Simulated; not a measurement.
# BH2O (doublet): one geometry, many settings

Aim: run BH2O (doublet) at one geometry under a spread of methods and options, and see what each costs and gives.

The runs use an electronic-structure code, Gaussian basis; the settings change from run to run.

27 further runs of the same task are left out: 15 for a known fault of the program, 4 that didn't finish, 8 set aside as unsound or not needed. Runs told in other sessions of the task aren't counted.

## (1) The system

The geometry is a PBE0/def2-TZVP stationary point (not a proven minimum).

4 atoms, charge 0, spin multiplicity 2.

Atoms are counted from 1 here; the program's logs count them from 0.

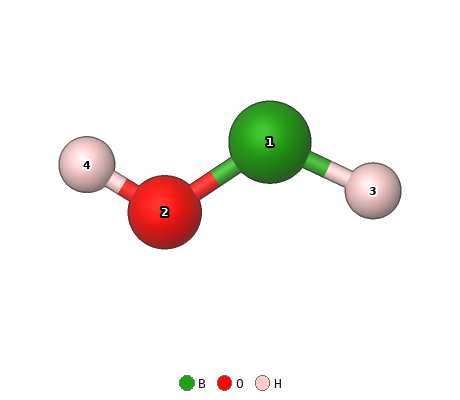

The structure; boron green, oxygen red, hydrogen pink; atoms are numbered from 1 in the order of the file.

Geometry (Å):

```
B     0.00000   -0.23844    0.74156
O     0.00000    0.16072   -0.53033
H     0.00000    0.55896    1.63921
H     0.00000   -0.55255   -1.17499
```

## (2) CASSCF(1,3)/6-31G

File in.yaml:

```yaml
crystal:
  periodic: [false, false, false]
  atoms:
    - {symbol: B, position_ang: [0.000000, -0.238444, 0.741561]}
    - {symbol: O, position_ang: [0.000000, 0.160716, -0.530327]}
    - {symbol: H, position_ang: [0.000000, 0.558957, 1.639208]}
    - {symbol: H, position_ang: [0.000000, -0.552553, -1.174989]}
basis:
  gaussian: {orbitals: 6-31G}
magnetization: {spin_polarized: false, initial_magnetization: 1}
correlation: {active_space: {window: {electrons: 1, orbitals: 3}}}
accuracy: high
scf: {lower_state_search: off}
output: {forces: true}
```

Started as:

```sh
$ dft run in.yaml --threads 1 --pin off --events-out ev --progress --plain --max-ram 2393MiB
```

What it wrote:

```text
Functional definition: HF
  name "HF"
  cite "Fock, Z. Phys. 61, 126 (1930) doi:10.1007/BF01340294"
  parent pbe
  exchange = exact_x
  correlation = 0
these checks for a lower state are left out or cut short: stability, starts, cluster_reference, orbital_swaps, neighbouring_geometries, increment
480 factors; integrals over basis functions are off by at most 3.1e-9 eV
mean field evaluation 1: about -2736.5925 eV, gradient 2.6e1 eV
mean field evaluation 2: about -2736.5940 eV, gradient 2.6e1 eV
mean field evaluation 4: about -2738.4299 eV, gradient 2.4e0 eV
mean field evaluation 8: about -2738.4651 eV, gradient 8.9e-4 eV
mean field -2738.46510508 eV, -100.6367364133 hartree, gradient 1.3e-8 eV, S^2 0.750000; 0 other end points of the search recorded, 0 dependent functions left out
reference -2738.46510508 eV, -100.6367364133 hartree; 8, 7 occupied and 14, 15 virtual orbitals, 480 factors
state -2738.46510508 eV, -100.6367364133 hartree
the calculation of the forces begins
Total energy: -2738.46510508 eV, -100.6367364133 hartree
Atom 0 at     0.000000    -0.238444     0.741561 Å, force     0.000000     0.340914     1.812267 eV/Å
Atom 1 at     0.000000     0.160716    -0.530327 Å, force    -0.000000    -0.811482    -1.474507 eV/Å
Atom 2 at     0.000000     0.558957     1.639208 Å, force    -0.000000    -0.308047    -0.228687 eV/Å
Atom 3 at     0.000000    -0.552553    -1.174989 Å, force     0.000000     0.778616    -0.109073 eV/Å
Dipole moment:     0.000000    -0.343598    -0.165804 e Å
Checks for a lower state left out: stability, starts, cluster_reference, orbital_swaps, neighbouring_geometries, increment
```

It took 0.27 s on 1 thread of AMD EPYC 7B13, shared host.

From the report: 3 determinants; active occupations 1.00, 0.00, 0.00. With so small a space the active step adds no correlation: the energy is the mean field's.

## (3) BCCD(T) on UHF/STO-3G

File in.yaml:

```yaml
crystal:
  periodic: [false, false, false]
  atoms:
    - {symbol: B, position_ang: [0.000000, -0.238444, 0.741561]}
    - {symbol: O, position_ang: [0.000000, 0.160716, -0.530327]}
    - {symbol: H, position_ang: [0.000000, 0.558957, 1.639208]}
    - {symbol: H, position_ang: [0.000000, -0.552553, -1.174989]}
basis:
  gaussian: {orbitals: STO-3G}
magnetization: {spin_polarized: true, initial_magnetization: 1}
correlation: {method: bccd_t, electrons: outside_noble_gas}
```

Same command.

What it wrote, shortened:

```text
Functional definition: HF
  name "HF"
  cite "Fock, Z. Phys. 61, 126 (1930) doi:10.1007/BF01340294"
  parent pbe
[...]
161 factors; integrals over basis functions are off by at most 6.3e-5 eV
[...]
mean field -2702.78517836 eV, -99.3255232910 hartree, gradient 2.5e-6 eV, S^2 0.754391; 1 other end points of the search recorded, 0 dependent functions left out
determinant -2702.78517836 eV, -99.3255232910 hartree, with singles and doubles -2705.25170234 eV, -99.4161663755 hartree
determinant -2699.40355679 eV, -99.2012509907 hartree, with singles and doubles -2701.92657215 eV, -99.2939700948 hartree
2 core orbitals not correlated: weight in the atoms' cores, before any rotation towards them, 1.000 or more for the frozen orbitals, at most 0.000 for the correlated occupied ones
reference -2702.78517836 eV, -99.3255232910 hartree; 6, 5 occupied and 4, 5 virtual orbitals, 161 factors
second order -1.93952371 eV of doubles, -0.00000000 eV of singles
cycle   1  -2.44594898 eV  change    2.1e-2 eV  update   1.6e-2
[...]
cycle   9  -2.43468718 eV  change   -1.9e-6 eV  update   3.9e-6
perturbative correction -0.12672216 eV, -0.0046569537 hartree
Total energy: -2705.34658770 eV, -99.4196533482 hartree
```

Wall time 0.36 s (1 thread of AMD EPYC 7B13, shared host).

From the report: ⟨S²⟩ of the determinant 0.754 (pure doublet: 0.75); correlation -2.5614 eV; largest double amplitude 0.08.

## (4) HF (ROHF)/6-31G*

Edit in.yaml of step 3 so:

```diff
@@ -8,4 +8,5 @@
 basis:
-  gaussian: {orbitals: STO-3G}
-magnetization: {spin_polarized: true, initial_magnetization: 1}
-correlation: {method: bccd_t, electrons: outside_noble_gas}
+  gaussian: {orbitals: "6-31G*"}
+magnetization: {spin_polarized: false, initial_magnetization: 1}
+hamiltonian: {xc: hf}
+output: {orbitals: {seedname: orbitals}}
```

The command is unchanged.

What it wrote:

```text
Functional definition: HF
  name "HF"
  cite "Fock, Z. Phys. 61, 126 (1930) doi:10.1007/BF01340294"
  parent pbe
  exchange = exact_x
  correlation = 0
330 factors; integrals over basis functions are off by at most 9.6e-4 eV
mean field evaluation 1: about -2737.7140 eV, gradient 2.7e1 eV
mean field evaluation 2: about -2737.7164 eV, gradient 2.7e1 eV
mean field evaluation 4: about -2739.5922 eV, gradient 2.7e0 eV
mean field evaluation 8: about -2739.6330 eV, gradient 9.8e-2 eV
mean field -2739.63309480 eV, -100.6796592438 hartree, gradient 1.2e-5 eV, S^2 0.750000; 0 other end points of the search recorded, 0 dependent functions left out
reference -2739.63309480 eV, -100.6796592438 hartree; 8, 7 occupied and 26, 27 virtual orbitals, 330 factors
Total energy: -2739.63309480 eV, -100.6796592438 hartree
```

Wall time 0.15 s (1 thread of AMD EPYC 7B13, shared host).

## (5) CCSD/cc-pVDZ

Edit in.yaml of step 4 so:

```diff
@@ -8,5 +8,5 @@
 basis:
-  gaussian: {orbitals: "6-31G*"}
-magnetization: {spin_polarized: false, initial_magnetization: 1}
-hamiltonian: {xc: hf}
-output: {orbitals: {seedname: orbitals}}
+  gaussian: {orbitals: cc-pVDZ}
+magnetization: {spin_polarized: true, initial_magnetization: 1}
+hamiltonian: {xc: {name: PBE0}}
+correlation: {method: ccsd, electrons: outside_noble_gas}
```

Launched as before.

What it wrote, shortened:

```text
Functional definition: PBE0
  name "PBE0"
  cite "Adamo & Barone, J. Chem. Phys. 110, 6158 (1999) doi:10.1063/1.478522"
  cite "Perdew, Burke & Ernzerhof, Phys. Rev. Lett. 77, 3865 (1996) doi:10.1103/PhysRevLett.77.3865"
  parent pbe
[...]
346 factors; integrals over basis functions are off by at most 1.4e-3 eV
[...]
mean field -2751.59959105 eV, -101.1194198700 hartree, gradient 5.3e-6 eV, S^2 0.752002; 0 other end points of the search recorded, 0 dependent functions left out
2 core orbitals not correlated: weight in the atoms' cores, before any rotation towards them, 1.000 or more for the frozen orbitals, at most 0.000 for the correlated occupied ones
reference -2739.79159366 eV, -100.6854839696 hartree; 6, 5 occupied and 30, 31 virtual orbitals, 346 factors
second order -7.20435155 eV of doubles, -0.16687405 eV of singles
cycle   1  -7.32437756 eV  change    4.1e-2 eV  update   7.4e-2
[...]
cycle  10  -7.58105913 eV  change   -1.3e-6 eV  update   5.7e-6
Total energy: -2747.37265279 eV, -100.9640827540 hartree
```

Wall time 0.91 s (1 thread of AMD EPYC 7B13, shared host).

From the report: ⟨S²⟩ of the determinant 0.752 (pure doublet: 0.75); correlation -7.5811 eV; T1 0.008; largest double amplitude 0.04. The orbitals are Kohn-Sham ones, so correlation energy and T1 don't compare with those on Hartree-Fock orbitals.

## (6) MP2 on ROHF/cc-pVDZ

Edit in.yaml of step 5 so:

```diff
@@ -9,4 +9,3 @@
   gaussian: {orbitals: cc-pVDZ}
-magnetization: {spin_polarized: true, initial_magnetization: 1}
-hamiltonian: {xc: {name: PBE0}}
-correlation: {method: ccsd, electrons: outside_noble_gas}
+magnetization: {spin_polarized: false, initial_magnetization: 1}
+correlation: {method: mp2, electrons: valence}
```

The command is unchanged.

What it wrote:

```text
Functional definition: HF
  name "HF"
  cite "Fock, Z. Phys. 61, 126 (1930) doi:10.1007/BF01340294"
  parent pbe
  exchange = exact_x
  correlation = 0
346 factors; integrals over basis functions are off by at most 1.4e-3 eV
mean field evaluation 1: about -2738.0108 eV, gradient 2.8e1 eV
mean field evaluation 2: about -2738.0121 eV, gradient 2.8e1 eV
mean field evaluation 4: about -2739.9487 eV, gradient 2.6e0 eV
mean field evaluation 8: about -2739.9954 eV, gradient 1.2e-1 eV
mean field -2739.99558964 eV, -100.6929806836 hartree, gradient 2.1e-6 eV, S^2 0.750000; 0 other end points of the search recorded, 0 dependent functions left out
mean field evaluation 16: about -2739.3867 eV, gradient 1.2e1 eV
2 core orbitals not correlated: weight in the atoms' cores, before any rotation towards them, 1.000 or more for the frozen orbitals, at most 0.000 for the correlated occupied ones
reference -2739.99558964 eV, -100.6929806836 hartree; 6, 5 occupied and 30, 31 virtual orbitals, 346 factors
second order -6.92463792 eV of doubles, -0.02240911 eV of singles
Total energy: -2746.94263667 eV, -100.9482799529 hartree
```

Run time: 0.21 s. Hardware: 1 thread of AMD EPYC 7B13, shared host.

## (7) BCCD(T) on ROHF/cc-pVDZ

Edit in.yaml of step 6 so:

```diff
@@ -10,2 +10,3 @@
 magnetization: {spin_polarized: false, initial_magnetization: 1}
-correlation: {method: mp2, electrons: valence}
+correlation: {method: bccd_t, electrons: all}
+output: {forces: true}
```

Same command.

What it wrote, shortened:

```text
Functional definition: HF
  name "HF"
  cite "Fock, Z. Phys. 61, 126 (1930) doi:10.1007/BF01340294"
  parent pbe
[...]
346 factors; integrals over basis functions are off by at most 1.4e-3 eV
[...]
mean field -2739.99558964 eV, -100.6929806836 hartree, gradient 2.1e-6 eV, S^2 0.750000; 1 other end points of the search recorded, 0 dependent functions left out
determinant -2739.99558964 eV, -100.6929806836 hartree, with singles and doubles -2747.51826575 eV, -100.9694339315 hartree
determinant -2736.92744256 eV, -100.5802283580 hartree, with singles and doubles -2744.70899938 eV, -100.8661952968 hartree
reference -2739.99558964 eV, -100.6929806836 hartree; 8, 7 occupied and 30, 31 virtual orbitals, 346 factors
second order -7.03353313 eV of doubles, -0.02257075 eV of singles
cycle   1  -7.50269418 eV  change    2.0e-2 eV  update   1.1e-2
[...]
cycle  10  -7.50348282 eV  change    7.2e-7 eV  update   7.3e-7
perturbative correction -0.19557111 eV, -0.0071871056 hartree
[...]
Total energy: -2747.69464357 eV, -100.9759156968 hartree
Atom 0 at     0.000000    -0.238444     0.741561 Å, force    -0.000000    -0.607970     0.463515 eV/Å
Atom 1 at     0.000000     0.160716    -0.530327 Å, force    -0.000000     0.657579    -0.606941 eV/Å
Atom 2 at     0.000000     0.558957     1.639208 Å, force    -0.000000     0.245175     0.212325 eV/Å
Atom 3 at     0.000000    -0.552553    -1.174989 Å, force    -0.000000    -0.294784    -0.068898 eV/Å
Dipole moment:     0.000000    -0.154974    -0.301512 e Å
```

Run time: 4.2 s. Hardware: 1 thread of AMD EPYC 7B13, shared host.

From the report: correlation -7.6991 eV; largest double amplitude 0.04.

## (8) The runs in one table

Where basis and cores are those of an earlier UCCSDT(Q)/cc-pVDZ run (-2747.6236 eV), and the records show the same count of frozen orbitals and kind of state, the miss against it is given; a blank cell means that this couldn't be shown.

```
                          level         correlated  functions  energy (eV)  from UCCSDT(Q) (meV)    time
              CASSCF(1,3)/6-31G                            22   -2738.4651                        0.27 s
          BCCD(T) on UHF/STO-3G  outside noble gas         12   -2705.3466                        0.36 s
               HF (ROHF)/6-31G*                            34   -2739.6331                        0.15 s
CCSD/cc-pVDZ (on PBE0 orbitals)  outside noble gas         38   -2747.3727                 251.0  0.91 s
            MP2 on ROHF/cc-pVDZ            valence         38   -2746.9426                 681.0  0.21 s
        BCCD(T) on ROHF/cc-pVDZ                all         38   -2747.6946                         4.2 s
```

## (9) Summary of results

| quantity | value |
| --- | --- |
| runs | 6 |
| quickest | HF (ROHF)/6-31G*, 0.15 s |
| slowest | BCCD(T) on ROHF/cc-pVDZ, 4.2 s |

What this shows: Total energies in different bases, with other cores or another treatment of relativity can't be set against each other. BCCD(T) on ROHF/cc-pVDZ took 28 times as long as HF (ROHF)/6-31G*; the jobs differ in more than the method. Among the correlated runs with a miss given, it spans +251 to +681 meV. Cores frozen from Kohn-Sham orbitals shift the total energy.
